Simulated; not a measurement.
# CH₆BNS: a spread of methods and bases, part 2 of 2

Gaussian basis; the settings change from run to run. The steps go on from the part before.

## (7) r2SCANh/def2-TZVPP

This run has charge +1, multiplicity 2, atoms shaken by 0.15 Å, D3(BJ) dispersion.

File in.yaml:

```yaml
crystal:
  periodic: [false, false, false]
  atoms:
    - {symbol: B, position_ang: [-1.124911, 1.488593, -0.078246]}
    - {symbol: S, position_ang: [-1.663021, -0.125800, 0.973463]}
    - {symbol: C, position_ang: [0.601074, -0.750910, 0.363539]}
    - {symbol: N, position_ang: [0.603763, -0.856151, -0.857140]}
    - {symbol: H, position_ang: [-2.271511, 2.309645, 0.081056]}
    - {symbol: H, position_ang: [-0.034453, 2.251738, -0.383534]}
    - {symbol: H, position_ang: [0.195592, -1.328580, 0.931374]}
    - {symbol: H, position_ang: [1.195883, 0.038392, 0.963363]}
    - {symbol: H, position_ang: [0.301403, -1.567747, -1.274322]}
    - {symbol: H, position_ang: [1.762701, -0.998331, -0.988729]}
basis:
  gaussian: {orbitals: def2-TZVPP}
total_charge: 1
magnetization: {spin_polarized: true, initial_magnetization: 1}
hamiltonian: {xc: {name: r2SCANh}, dispersion: d3bj}
output: {forces: true}
```

Started as:

```bash
$ dft run in.yaml --threads 2 --pin off --events-out ev --progress --plain --max-ram 4352MiB
```

The log of the run, shortened:

```text
Warning: the engine holds no damping parameters fitted to this dispersion correction and functional, so the run takes those fitted to r2scanh beside the three-body term, which d3bj leaves out (hamiltonian.dispersion, under Limitations)
Functional definition: r2SCANh
  name "r2SCANh"
  cite "Bursch, Neugebauer, Ehlert & Grimme, J. Chem. Phys. 156, 134105 (2022) doi:10.1063/5.0086040"
  cite "Furness, Kaplan, Ning, Perdew & Sun, J. Phys. Chem. Lett. 11, 8208 (2020) doi:10.1021/acs.jpclett.0c02405"
  cite "Furness, Kaplan, Ning, Perdew & Sun, J. Phys. Chem. Lett. 11, 9248 (2020) doi:10.1021/acs.jpclett.0c03077"
  parent r2scan
[...]
1142 factors; their error is unknown
[...]
mean field -14121.25001971 eV, -518.9463664973 hartree, gradient 1.4e-5 eV, S^2 0.763261; 3 other end points of the search recorded, 0 dependent functions left out
[...]
reference -14121.25003294 eV, -518.9463669837 hartree; 20, 19 occupied and 199, 200 virtual orbitals, 1142 factors
Total energy: -14121.31265337 eV, -518.9486682417 hartree
Atom 0 at    -1.124911     1.488593    -0.078246 Å, force    -1.562804     1.324689     2.519257 eV/Å
Atom 1 at    -1.663021    -0.125800     0.973463 Å, force     0.960551     3.333446    -2.459286 eV/Å
Atom 2 at     0.601074    -0.750910     0.363539 Å, force     3.847473     8.415443     2.372376 eV/Å
Atom 3 at     0.603763    -0.856151    -0.857140 Å, force     9.756878     5.117162    -2.270843 eV/Å
Atom 4 at    -2.271511     2.309645     0.081056 Å, force     1.999601    -1.755369    -0.424556 eV/Å
Atom 5 at    -0.034453     2.251738    -0.383534 Å, force    -2.006251    -2.264296     0.293434 eV/Å
Atom 6 at     0.195592    -1.328580     0.931374 Å, force    -4.900789    -7.145072     6.532895 eV/Å
Atom 7 at     1.195883     0.038392     0.963363 Å, force    -0.461597    -1.295203    -1.596832 eV/Å
Atom 8 at     0.301403    -1.567747    -1.274322 Å, force    -4.373712    -7.448131    -4.059860 eV/Å
Atom 9 at     1.762701    -0.998331    -0.988729 Å, force    -3.259349     1.717331    -0.906585 eV/Å
Dipole moment:     0.949532    -0.357219    -0.404978 e Å
```

It took 22 s on 2 threads of Arm Neoverse V1, shared host; peak memory 0.66 GiB.

Largest force 11.249 eV/Å, ⟨S²⟩ 0.763.

## (8) wB97M-V/6-31G

Options: unrestricted orbitals, high accuracy, the search for lower states set to full.

File in.yaml:

```yaml
crystal:
  periodic: [false, false, false]
  atoms:
    - {symbol: B, position_ang: [-1.132817, 1.611762, 0.068131]}
    - {symbol: S, position_ang: [-1.256941, -0.026596, 0.690463]}
    - {symbol: C, position_ang: [0.433135, -0.685501, 0.513205]}
    - {symbol: N, position_ang: [0.766470, -0.902180, -0.871967]}
    - {symbol: H, position_ang: [-2.140063, 2.250510, 0.056382]}
    - {symbol: H, position_ang: [-0.085114, 2.046726, -0.297584]}
    - {symbol: H, position_ang: [0.448002, -1.580980, 1.148738]}
    - {symbol: H, position_ang: [1.122949, 0.043833, 0.938502]}
    - {symbol: H, position_ang: [0.191063, -1.630329, -1.276518]}
    - {symbol: H, position_ang: [1.736414, -1.178346, -0.966250]}
basis:
  gaussian: {orbitals: 6-31G}
magnetization: {spin_polarized: true, initial_magnetization: 0}
hamiltonian: {xc: {name: wB97M-V}}
accuracy: high
scf: {lower_state_search: full}
```

Same command.

The log of the run, shortened:

```text
Functional definition: wB97M-V
  name "wB97M-V"
  cite "Mardirossian & Head-Gordon, J. Chem. Phys. 144, 214110 (2016) doi:10.1063/1.4952647"
  cite "Becke, J. Chem. Phys. 107, 8554 (1997) doi:10.1063/1.475007"
  cite "Vydrov & Van Voorhis, J. Chem. Phys. 133, 244103 (2010) doi:10.1063/1.3521275"
  # Of w^i u^j: cxij and so on, Table III.
[...]
  gx(w, u) = 1 - cx + cx01*u + cx10*w
  gss(w, u) = css00 + css04*u^4 + css10*w + css20*w^2 + css43*w^4*u^3
  gos(w, u) = cos00 + cos10*w + (cos20 + cos21*u)*w^2 + (cos60 + cos61*u)*w^6
[...]
      + integral(e_c_pw_mod_opposite_spin*gos(b97_w_opposite, b97_u_opposite)) + vv10(b, c)
1377 factors; integrals over basis functions are off by at most 4.0e-9 eV
350 factors; integrals over basis functions are off by at most 1.9e-9 eV
[...]
mean field -14131.70293454 eV, -519.3305040319 hartree, gradient 4.7e-8 eV, S^2 0.000000; 0 other end points of the search recorded, 0 dependent functions left out
reference -14131.70293795 eV, -519.3305041574 hartree; 20, 20 occupied and 32, 32 virtual orbitals, 1377 factors
Total energy: -14131.70293795 eV, -519.3305041574 hartree
```

Wall time 47 s (2 threads of Arm Neoverse V1, shared host); peak memory 0.85 GiB.

⟨S²⟩ 0.000.

## (9) PBEsol/def2-TZVPP

Set apart from the defaults: charge +1, multiplicity 2, restricted open-shell orbitals.

Changes to in.yaml since step 8:

```diff
@@ -14,6 +14,6 @@
 basis:
-  gaussian: {orbitals: 6-31G}
-magnetization: {spin_polarized: true, initial_magnetization: 0}
-hamiltonian: {xc: {name: wB97M-V}}
-accuracy: high
-scf: {lower_state_search: full}
+  gaussian: {orbitals: def2-TZVPP}
+total_charge: 1
+magnetization: {spin_polarized: false, initial_magnetization: 1}
+hamiltonian: {xc: {name: PBEsol}}
+output: {forces: true}
```

Launched as before.

The log of the run, shortened:

```text
Functional definition: PBEsol
  name "PBEsol"
  cite "Perdew et al., Phys. Rev. Lett. 100, 136406 (2008) doi:10.1103/PhysRevLett.100.136406"
  cite "Perdew, Burke & Ernzerhof, Phys. Rev. Lett. 77, 3865 (1996) doi:10.1103/PhysRevLett.77.3865"
  parent pbesol
[...]
1142 factors; their error is unknown
[...]
mean field -14088.21038586 eV, -517.7321823482 hartree, gradient 7.6e-6 eV, S^2 0.750000; 6 other end points of the search recorded, 0 dependent functions left out
[...]
reference -14088.21042773 eV, -517.7321838871 hartree; 20, 19 occupied and 199, 200 virtual orbitals, 1142 factors
Total energy: -14088.21042773 eV, -517.7321838871 hartree
Atom 0 at    -1.132817     1.611762     0.068131 Å, force     0.298961     0.862261    -0.676887 eV/Å
Atom 1 at    -1.256941    -0.026596     0.690463 Å, force    -0.363561    -0.872008     0.057279 eV/Å
Atom 2 at     0.433135    -0.685501     0.513205 Å, force    -0.132852     0.638764    -0.896678 eV/Å
Atom 3 at     0.766470    -0.902180    -0.871967 Å, force    -0.646633    -0.898586     2.228353 eV/Å
Atom 4 at    -2.140063     2.250510     0.056382 Å, force    -0.195696     0.029995     0.245000 eV/Å
Atom 5 at    -0.085114     2.046726    -0.297584 Å, force     0.137904     0.003341    -0.089166 eV/Å
Atom 6 at     0.448002    -1.580980     1.148738 Å, force     0.246699    -0.536325     0.030960 eV/Å
Atom 7 at     1.122949     0.043833     0.938502 Å, force     0.425944     0.251428     0.383551 eV/Å
Atom 8 at     0.191063    -1.630329    -1.276518 Å, force    -0.670577    -0.051593    -0.755303 eV/Å
Atom 9 at     1.736414    -1.178346    -0.966250 Å, force     0.899810     0.572723    -0.527108 eV/Å
Dipole moment:     0.617889    -0.489848    -0.181533 e Å
```

It took 17 s on 2 threads of Arm Neoverse V1, shared host; peak memory 0.6 GiB.

Largest force 2.488 eV/Å.

## (10) B3LYP5/aug-cc-pVDZ

Options: atoms shaken by 0.08 Å.

File in.yaml:

```yaml
crystal:
  periodic: [false, false, false]
  atoms:
    - {symbol: B, position_ang: [-1.026222, 1.714049, 0.056451]}
    - {symbol: S, position_ang: [-1.310359, -0.023301, 0.722726]}
    - {symbol: C, position_ang: [0.265592, -0.760260, 0.526268]}
    - {symbol: N, position_ang: [0.839848, -0.827242, -0.867937]}
    - {symbol: H, position_ang: [-2.191652, 2.295807, -0.005448]}
    - {symbol: H, position_ang: [-0.017933, 2.103134, -0.304454]}
    - {symbol: H, position_ang: [0.400270, -1.583908, 1.177941]}
    - {symbol: H, position_ang: [1.104488, -0.033001, 0.931123]}
    - {symbol: H, position_ang: [0.285294, -1.592838, -1.359994]}
    - {symbol: H, position_ang: [1.698664, -0.992392, -1.008550]}
basis:
  gaussian: {orbitals: aug-cc-pVDZ}
hamiltonian: {xc: {name: B3LYP5}}
output: {forces: true}
```

Same command.

The log of the run, shortened:

```text
Functional definition: B3LYP5
  name "B3LYP5"
  cite "Stephens, Devlin, Chabalowski & Frisch, J. Phys. Chem. 98, 11623 (1994) doi:10.1021/j100096a001"
  cite "Becke, Phys. Rev. A 38, 3098 (1988) doi:10.1103/PhysRevA.38.3098"
  cite "Lee, Yang & Parr, Phys. Rev. B 37, 785 (1988) doi:10.1103/PhysRevB.37.785"
  cite "Vosko, Wilk & Nusair, Can. J. Phys. 58, 1200 (1980) doi:10.1139/p80-159"
[...]
1478 factors; integrals over basis functions are off by at most 7.9e-4 eV
[...]
mean field -14132.22152158 eV, -519.3495617542 hartree, gradient 5.5e-5 eV, S^2 0.000000; 0 other end points of the search recorded, 0 dependent functions left out
[...]
reference -14132.22184808 eV, -519.3495737527 hartree; 20, 20 occupied and 130, 130 virtual orbitals, 1478 factors
Total energy: -14132.22184808 eV, -519.3495737527 hartree
Atom 0 at    -1.026222     1.714049     0.056451 Å, force    -3.951469    -1.415387     0.781951 eV/Å
Atom 1 at    -1.310359    -0.023301     0.722726 Å, force    -0.877705     2.005262    -0.812450 eV/Å
Atom 2 at     0.265592    -0.760260     0.526268 Å, force     5.739165     2.960595    -0.671325 eV/Å
Atom 3 at     0.839848    -0.827242    -0.867937 Å, force   -11.928461    -0.630400     0.551031 eV/Å
Atom 4 at    -2.191652     2.295807    -0.005448 Å, force     1.923419    -0.507176     0.117390 eV/Å
Atom 5 at    -0.017933     2.103134    -0.304454 Å, force     1.330131     0.491679    -0.342091 eV/Å
Atom 6 at     0.400270    -1.583908     1.177941 Å, force    -0.291874    -1.706545     0.418542 eV/Å
Atom 7 at     1.104488    -0.033001     0.931123 Å, force    -1.729905    -0.925523     0.104032 eV/Å
Atom 8 at     0.285294    -1.592838    -1.359994 Å, force     1.031351     1.318314     0.293510 eV/Å
Atom 9 at     1.698664    -0.992392    -1.008550 Å, force     8.755348    -1.590819    -0.440590 eV/Å
Dipole moment:     0.359832    -0.273862     0.025582 e Å
```

Wall time 4.9 s (2 threads of Arm Neoverse V1, shared host); peak memory 0.37 GiB.

Largest force 11.958 eV/Å, dipole 2.18 D.

## (11) All runs side by side

```
             level  charge  multiplicity  geometry  functions  energy (eV)   time
revPBE/aug-cc-pVDZ       0             1   relaxed        150   -14134.649  3.2 s
  SPW92/def2-TZVPD       0             1   relaxed        211   -14070.072  2.7 s
 PBE0-DH/6-31++G**       0             1   relaxed        116   -14127.713  3.2 s
revPBE0/cc-pVTZ-DK       1             2    shaken        208   -14156.685   34 s
 HSE06/aug-cc-pVTZ       0             1    scaled        326   -14129.585   13 s
r2SCANh/def2-TZVPP       1             2    shaken        219   -14121.313   22 s
     wB97M-V/6-31G       0             1   relaxed         52   -14131.703   47 s
 PBEsol/def2-TZVPP       1             2   relaxed        219   -14088.210   17 s
B3LYP5/aug-cc-pVDZ       0             1    shaken        150   -14132.222  4.9 s
```

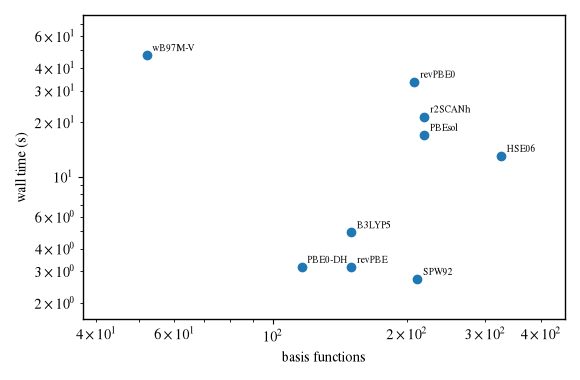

Wall time against the number of basis functions (shared host).

## (12) Summary of results

This closing draws on all 2 parts.

| quantity | value |
| --- | --- |
| runs | 9 |
| quickest | SPW92/def2-TZVPD, 2.7 s |
| slowest | wB97M-V/6-31G, 47 s |
| spread of total energies, same state and geometry | 64.6 eV |

In words: wB97M-V/6-31G took 17 times as long as SPW92/def2-TZVPD. The jobs differ in tasks and options as well as level. Total energies at one charge and spin differ by 65 eV between levels, so only differences within one level mean anything. At the PBE0-D4/def2-TZVP geometry and in the same state, runs without warnings or point charges leave forces up to 0.86 eV/Å (revPBE/aug-cc-pVDZ), against 12.0 eV/Å where the atoms were moved.
